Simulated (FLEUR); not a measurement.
# Magnetic state of Mn3InC from several starts

Does Mn3InC prefer parallel or opposed moments?

Calculated with FLEUR MaX-R8.1; PBE; all-electron FLAPW, Dirac cores, scalar-relativistic bands.

**1. The structure**

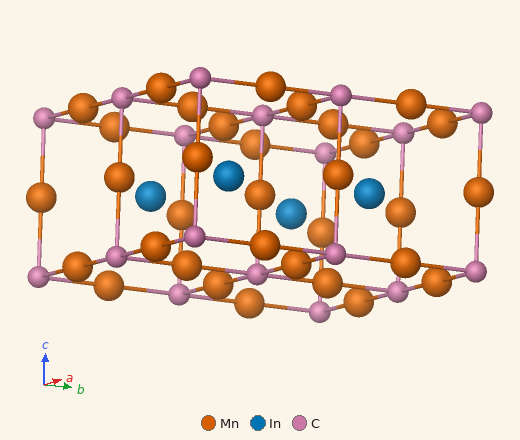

The cell as given, from a free direction (manganese orange, indium blue, carbon pink). 2×2×1 cells are drawn. Some periodic images of atoms are drawn too.

Structure file:

```cif
data_structure
_symmetry_space_group_name_H-M 'Pm-3m'
_symmetry_Int_Tables_number 221
_cell_length_a 3.9487
_cell_length_b 3.9487
_cell_length_c 3.9487
_cell_angle_alpha 90.000
_cell_angle_beta 90.000
_cell_angle_gamma 90.000
_cell_volume 61.57
loop_
_atom_site_label
_atom_site_type_symbol
_atom_site_symmetry_multiplicity
_atom_site_Wyckoff_symbol
_atom_site_fract_x
_atom_site_fract_y
_atom_site_fract_z
_atom_site_occupancy
Mn1 Mn 3 d 0.50000 0.00000 0.00000 1
In1 In 1 b 0.50000 0.50000 0.50000 1
C1 C 1 a 0.00000 0.00000 0.00000 1
```

The cell comes from a database of computed structures and need not be the stable phase.

**2. Order 1, typed as ferro +++**

The parallel start is the test of whether parallel moments hold.

inpgen writes inp.xml from crystal.txt; cutoffs, mixing, functional, smearing and local orbitals are then set in the file. The k list default-1 (kpts.xml, not shown) is a Γ-centred 8×8×8 mesh; where the ranks do not divide the number of points, some are split in two of half the weight.

inp.xml

```
<?xml version="1.0" encoding="UTF-8" standalone="no"?>
<fleurInput fleurInputVersion="0.39">
   <comment>
      Mn3InC
   </comment>
   <calculationSetup>
      <cutoffs Kmax="4.4" Gmax="13.2" GmaxXC="13.2" numbands="0"/>
      <scfLoop itmax="90" minDistance="0.00002" maxIterBroyd="15" imix="Anderson" alpha="0.05" precondParam="0.0" spinf="2.0" sdNocoIR="T"/>
      <coreElectrons ctail="T" frcor="F" kcrel="0" coretail_lmax="0"/>
      <xcFunctional name="pbe" relativisticCorrections="F"/>
      <magnetism jspins="2"/>
      <soc l_soc="F" theta="0.0" phi="0.0" spav="F"/>
      <expertModes spex="0" secvar="F"/>
      <geometryOptimization l_f="F" forcealpha="1.0" forcemix="BFGS" epsdisp="0.00001" epsforce="0.00001"/>
      <ldaU l_linMix="F" mixParam="0.05" spinf="1.0"/>
   </calculationSetup>
   <cell>
      <bzIntegration valenceElectrons="62.0" mode="hist" fermiSmearingEnergy="0.00183747">
         <kPointListSelection listName="default-1"/>
         <xi:include xmlns:xi="http://www.w3.org/2001/XInclude" href="kpts.xml"> </xi:include>
      </bzIntegration>
      <xi:include xmlns:xi="http://www.w3.org/2001/XInclude" href="sym.xml"> </xi:include>
      <bulkLattice scale="1.0">
         <bravaisMatrix>
            <row-1>    7.4618954077936586     0.0000000000000000     0.0000000000000000</row-1>
            <row-2>    0.0000000000000000     7.4618954077936586     0.0000000000000000</row-2>
            <row-3>    0.0000000000000000     0.0000000000000000     7.4618954077936586</row-3>
         </bravaisMatrix>
      </bulkLattice>
   </cell>
   <atomSpecies>
      <species name="Manganese 3.502" element="Mn" atomicNumber="25">
         <mtSphere radius="2.32" gridPoints="767" logIncrement="0.016"/>
         <atomicCutoffs lmax="8" lnonsphr="6"/>
         <electronConfig flipSpins="F">
            <coreConfig>(1s1/2) (2s1/2) (2p1/2) (2p3/2)</coreConfig>
            <valenceConfig>(3s1/2) (3p1/2) (3p3/2) (4s1/2) (3d3/2) (3d5/2)</valenceConfig>
            <stateOccupation state="(3d3/2)" spinUp="1.251" spinDown="0.749"/>
            <stateOccupation state="(3d5/2)" spinUp="3.0" spinDown="0.0"/>
         </electronConfig>
         <energyParameters s="4" p="4" d="3" f="4"/>
         <lo type="SCLO" l="0" n="3" eDeriv="0"/>
         <lo type="SCLO" l="1" n="3" eDeriv="0"/>
      </species>
      <species name="Indium (In)" element="In" atomicNumber="49">
         <mtSphere radius="2.8" gridPoints="925" logIncrement="0.014"/>
         <atomicCutoffs lmax="10" lnonsphr="8"/>
         <electronConfig flipSpins="F">
            <coreConfig>(1s1/2) (2s1/2) (2p1/2) (2p3/2) (3s1/2) (3p1/2) (3p3/2) (4s1/2) (3d3/2) (3d5/2) (4p1/2) (4p3/2)</coreConfig>
            <valenceConfig>(5s1/2) (4d3/2) (4d5/2) (5p1/2) (5p3/2)</valenceConfig>
            <stateOccupation state="(5p1/2)" spinUp="0.166667" spinDown="0.166667"/>
            <stateOccupation state="(5p3/2)" spinUp="0.333333" spinDown="0.333333"/>
         </electronConfig>
         <energyParameters s="5" p="5" d="5" f="4"/>
         <lo type="SCLO" l="2" n="4" eDeriv="0"/>
      </species>
      <species name="Carbon (C)" element="C" atomicNumber="6">
         <mtSphere radius="1.31" gridPoints="433" logIncrement="0.023"/>
         <atomicCutoffs lmax="6" lnonsphr="4"/>
         <electronConfig flipSpins="F">
            <coreConfig>(1s1/2)</coreConfig>
            <valenceConfig>(2s1/2) (2p1/2) (2p3/2)</valenceConfig>
            <stateOccupation state="(2p1/2)" spinUp="0.333333" spinDown="0.333333"/>
            <stateOccupation state="(2p3/2)" spinUp="0.666667" spinDown="0.666667"/>
         </electronConfig>
         <energyParameters s="2" p="2" d="3" f="4"/>
      </species>
   </atomSpecies>
   <atomGroups>
      <atomGroup species="Manganese 3.502">
         <relPos label="                   1">1.000/2.000 .0000000000 .0000000000</relPos>
         <relPos label="                   2">.0000000000 .0000000000 1.000/2.000</relPos>
         <relPos label="                   3">.0000000000 1.000/2.000 .0000000000</relPos>
         <force calculate="T" relaxXYZ="TTT"/>
      </atomGroup>
      <atomGroup species="Indium (In)">
         <relPos label="                   4">1.000/2.000 1.000/2.000 1.000/2.000</relPos>
         <force calculate="T" relaxXYZ="TTT"/>
      </atomGroup>
      <atomGroup species="Carbon (C)">
         <relPos label="                   5">.0000000000 .0000000000 .0000000000</relPos>
         <force calculate="T" relaxXYZ="TTT"/>
      </atomGroup>
   </atomGroups>
   <output dos="F" band="F" slice="F">
      <bandDOS minEnergy="-.5*Htr" maxEnergy="0.5*Htr" sigma="0.015" storeEVData="T"/>
      <plotting iplot="0" polar="F">
         <plot TwoD="T" vec1="  1.0  0.0  0.0" vec2="  0.0  1.0  0.0" vec3="  0.0  0.0  1.0" zero="  0.0  0.0  0.0" file="plot"/>
      </plotting>
      <moessbauerParams electricFieldGradient="F" isomerShift="F" coreHyperfine="F" valenceHyperfine="F"/>
   </output>
</fleurInput>
```

crystal.txt

```
Mn3InC
&input film=F cartesian=F /
3.94866500000  0.00000000000  0.00000000000
0.00000000000  3.94866500000  0.00000000000
0.00000000000  0.00000000000  3.94866500000
1.8897261246
1.0 1.0 1.0

5
25 0.50000000000  0.00000000000  0.00000000000 : 3.502
25 0.00000000000  0.00000000000  0.50000000000 : 3.502
25 0.00000000000  0.50000000000  0.00000000000 : 3.502
49 0.50000000000  0.50000000000  0.50000000000
6 0.00000000000  0.00000000000  0.00000000000

&kpt div1=8 div2=8 div3=8 gamma=T /
```

Launch:

```bash
$ OMP_NUM_THREADS=1 inpgen -f crystal.txt > inpgen.log  # inp.xml is then edited as shown
$ OMP_NUM_THREADS=1 mpirun -n 8 fleur_MPI > fleur.log
```

The log of the run:

```text
Welcome to FLEUR        (www.flapw.de)
      MaX-Release 8.1          (www.max-centre.eu)

 ========== k-point set info ==========
 Selected k-point list: default-1
 k-point list type: mesh
 0 x 0 x 0
 Number of k points: 40

 ------------Calculation Setup---------------------------
 Number of MPI-tasks      :            8
 Number of PE/node        :            8
 Number of OMP-threads    :            1
 k-points in parallel     :            8
 pe's per k-point         :            1
 No of k-point loops      :            5
 Eigenvalue solver        :       lapack
 Number of basis functions:          674
 Approximate size of matrices (H+S) per k-point:         0.007 GB
 --------------------------------------------------------
Nuclear radius smaller than smallest radial mesh point for atom type 3 -- skipping its core isomer shift
 Iteration:     1   Distance:      20.95895062 me/bohr^3
Nuclear radius smaller than smallest radial mesh point for atom type 3 -- skipping its core isomer shift
 Iteration:     2   Distance:      17.59715629 me/bohr^3
Nuclear radius smaller than smallest radial mesh point for atom type 3 -- skipping its core isomer shift
 Iteration:     3   Distance:       9.28499871 me/bohr^3
Nuclear radius smaller than smallest radial mesh point for atom type 3 -- skipping its core isomer shift
 Iteration:     4   Distance:       8.36021903 me/bohr^3
Nuclear radius smaller than smallest radial mesh point for atom type 3 -- skipping its core isomer shift
 Iteration:     5   Distance:       6.47050964 me/bohr^3
Nuclear radius smaller than smallest radial mesh point for atom type 3 -- skipping its core isomer shift
 Iteration:     6   Distance:       6.44160370 me/bohr^3
Nuclear radius smaller than smallest radial mesh point for atom type 3 -- skipping its core isomer shift
 Iteration:     7   Distance:       4.12402971 me/bohr^3
Nuclear radius smaller than smallest radial mesh point for atom type 3 -- skipping its core isomer shift
 Iteration:     8   Distance:       4.49583716 me/bohr^3
Nuclear radius smaller than smallest radial mesh point for atom type 3 -- skipping its core isomer shift
 Iteration:     9   Distance:       4.71237034 me/bohr^3
Nuclear radius smaller than smallest radial mesh point for atom type 3 -- skipping its core isomer shift
 Iteration:    10   Distance:       3.95418504 me/bohr^3
Nuclear radius smaller than smallest radial mesh point for atom type 3 -- skipping its core isomer shift
[... 14 iterations left out ...]
 Iteration:    25   Distance:       0.00144741 me/bohr^3
Nuclear radius smaller than smallest radial mesh point for atom type 3 -- skipping its core isomer shift
 Iteration:    26   Distance:       0.00289994 me/bohr^3
Nuclear radius smaller than smallest radial mesh point for atom type 3 -- skipping its core isomer shift
 Iteration:    27   Distance:       0.00056041 me/bohr^3
Nuclear radius smaller than smallest radial mesh point for atom type 3 -- skipping its core isomer shift
 Iteration:    28   Distance:       0.00010279 me/bohr^3
Nuclear radius smaller than smallest radial mesh point for atom type 3 -- skipping its core isomer shift
 Iteration:    29   Distance:       0.00043983 me/bohr^3
Nuclear radius smaller than smallest radial mesh point for atom type 3 -- skipping its core isomer shift
 Iteration:    30   Distance:       0.00042904 me/bohr^3
Nuclear radius smaller than smallest radial mesh point for atom type 3 -- skipping its core isomer shift
 Iteration:    31   Distance:       0.00012143 me/bohr^3
Nuclear radius smaller than smallest radial mesh point for atom type 3 -- skipping its core isomer shift
 Iteration:    32   Distance:       0.00008171 me/bohr^3
Nuclear radius smaller than smallest radial mesh point for atom type 3 -- skipping its core isomer shift
 Iteration:    33   Distance:       0.00004360 me/bohr^3
Nuclear radius smaller than smallest radial mesh point for atom type 3 -- skipping its core isomer shift
 Iteration:    34   Distance:       0.00001301 me/bohr^3

 ********************************************************************
 Run finished successfully
 Stop message:
   all done
 ********************************************************************

--- out.xml (last complete iteration) ---
<iteration numberForCurrentRun="   34" overallNumber="   34">
         [... left out ...]
         <bandgap value="0.0000000000" units="eV"/>
         <sumValenceSingleParticleEnergies value="-31.0949225885" units="Htr"/>
         <FermiEnergy value="0.4353014643" units="Htr"/>
         <valenceDensity>
            <mtCharges spin="1">
               <mtCharge atomType="1" total="7.9982817" s="1.1533561" p="3.1893363" d="3.6318970" f="0.0180323"/>
               <mtCharge atomType="2" total="6.0421922" s="0.4689103" p="0.4938331" d="5.0254149" f="0.0391624"/>
               <mtCharge atomType="3" total="0.8641686" s="0.3229058" p="0.5319680" d="0.0083976" f="0.0007887"/>
            </mtCharges>
            <mtCharges spin="2">
               <mtCharge atomType="1" total="5.9165652" s="1.1471298" p="3.1897997" d="1.5545565" f="0.0189727"/>
               <mtCharge atomType="2" total="6.1661813" s="0.5114057" p="0.6226198" d="4.9979129" f="0.0269267"/>
               <mtCharge atomType="3" total="0.9850182" s="0.3374952" p="0.6405653" d="0.0064051" f="0.0005034"/>
            </mtCharges>
            <spinDependentCharge spin="1" total="33.9946613" interstitial="3.0934554" mtSpheres="30.9012059"/>
            <spinDependentCharge spin="2" total="28.0053387" interstitial="3.1044437" mtSpheres="24.9008950"/>
            <totalCharge value="62.0000000000"/>
         </valenceDensity>
         [... left out ...]
         <allElectronCharges>
            <spinDependentCharge spin="1" total="67.9946613" interstitial="3.0941277" mtSpheres="64.9005336"/>
            <spinDependentCharge spin="2" total="62.0053387" interstitial="3.1051268" mtSpheres="58.9002118"/>
            <totalCharge value="129.9999999761"/>
         </allElectronCharges>
         <magneticMomentsInMTSpheres units="muBohr">
            <globalMagMoment atomType="1" vec="0.00000   0.00000   2.08172"/>
            <localMagMoment atomType="1" vec="0.00000   0.00000   2.08172"/>
            <globalMagMoment atomType="2" vec="0.00000   0.00000  -0.12398"/>
            <localMagMoment atomType="2" vec="0.00000   0.00000  -0.12398"/>
            <globalMagMoment atomType="3" vec="0.00000   0.00000  -0.12085"/>
            <localMagMoment atomType="3" vec="0.00000   0.00000  -0.12085"/>
         </magneticMomentsInMTSpheres>
         <moessbauerParams unitsHFF="kG" unitsIS="e/bohr^3" unitsEFG="Htr/bohr^2">
         </moessbauerParams>
         <totalEnergy value="    -9397.3729519010" units="Htr">
            <sumOfEigenvalues value="    -5558.5732796270">
               <coreElectrons value="-5527.4783570385"/>
               <valenceElectrons value="-31.0949225885"/>
            </sumOfEigenvalues>
            <densityCoulombPotentialIntegral value="-14878.7120985708"/>
            <densityEffectivePotentialIntegral value="-15298.2709845137"/>
            <chargeDenXCDenIntegral value="-322.4987918584"/>
            <FockExchangeEnergyValence value="0.0000000000"/>
            <FockExchangeEnergyCore value="0.0000000000"/>
            <atomTypeDependentContributions atomType="1">
               <electronNucleiInteractionDifferentMTs value="4144.5981932652"/>
               <MadelungTerm value="-31.4683768203"/>
            </atomTypeDependentContributions>
            <atomTypeDependentContributions atomType="2">
               <electronNucleiInteractionDifferentMTs value="7135.8387873893"/>
               <MadelungTerm value="-17.3083235421"/>
            </atomTypeDependentContributions>
            <atomTypeDependentContributions atomType="3">
               <electronNucleiInteractionDifferentMTs value="41.0668423769"/>
               <MadelungTerm value="-4.9352922502"/>
            </atomTypeDependentContributions>
            <tkbTimesEntropy value="0.0016893104"/>
            <freeEnergy value="-9397.3746412114"/>
            <extrapolationTo0K value="-9397.3737965562"/>
         </totalEnergy>
         <densityConvergence units="me/bohr^3">
            <chargeDensity spin="1" distance="0.0000066788"/>
            <chargeDensity spin="2" distance="0.0000100456"/>
            <overallChargeDensity distance="0.0000110375"/>
            <spinDensity distance="0.0000130082"/>
         </densityConvergence>
      </iteration>
```

Run time: 86 s. Hardware: 8 MPI ranks of Intel Xeon Platinum 8259CL at 2.50GHz (Skylake/Cascade Lake), shared host; peak memory 0.66 GiB; 11 min of CPU time.

Spin moment in the muffin-tin sphere by atom:

```csv
atom,spin moment in the muffin-tin sphere (μB)
Mn1,2.08
Mn2,2.08
Mn3,2.08
In4,-0.12
C5,-0.12
```

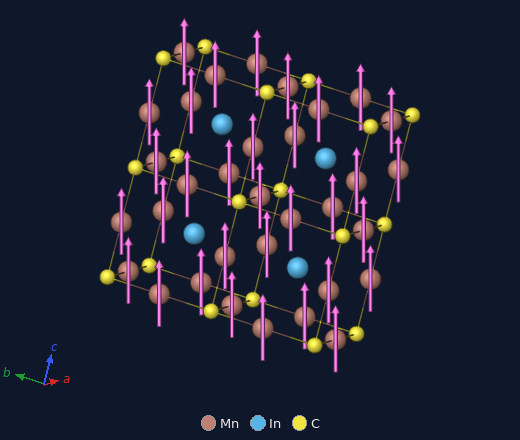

Spin moment in the muffin-tin sphere as arrows, the longest 2.08 μB. Up and down stand for the sign. Arrows give size and sign along the axis of quantisation, drawn up and down the page. 1×2×2 cells are drawn. Some periodic images of atoms are drawn too.

Read from the output:

```yaml
free_energy: -255715.5911 eV
program_s_band_gap_on_this_mesh_in_a_metal_only_a_level_spacing: 0 eV
magnetization: 5.989 μB
final_state: ferromagnetic, with opposed induced moments
```

After 34 cycles the largest moment stands at 2.08 μB.

(Continued in part 2 of 3.)

[Logs and program files are shortened in this print: banners, set-up blocks, solver, clock and traceback lines can be left out without a mark of their own.]

[Logs are printed without paths, hosts, clocks, repeated set-up lines and the standing remarks that a program may print on its own settings, such as how far it seeks lower states.]

[Hosts, paths, dates, database ids (printed as entryN), source tags and the programs' standing remarks are cut or masked in the printed files.]

[Where a cell is said to come from a database of computed structures, the database is the Materials Project.]
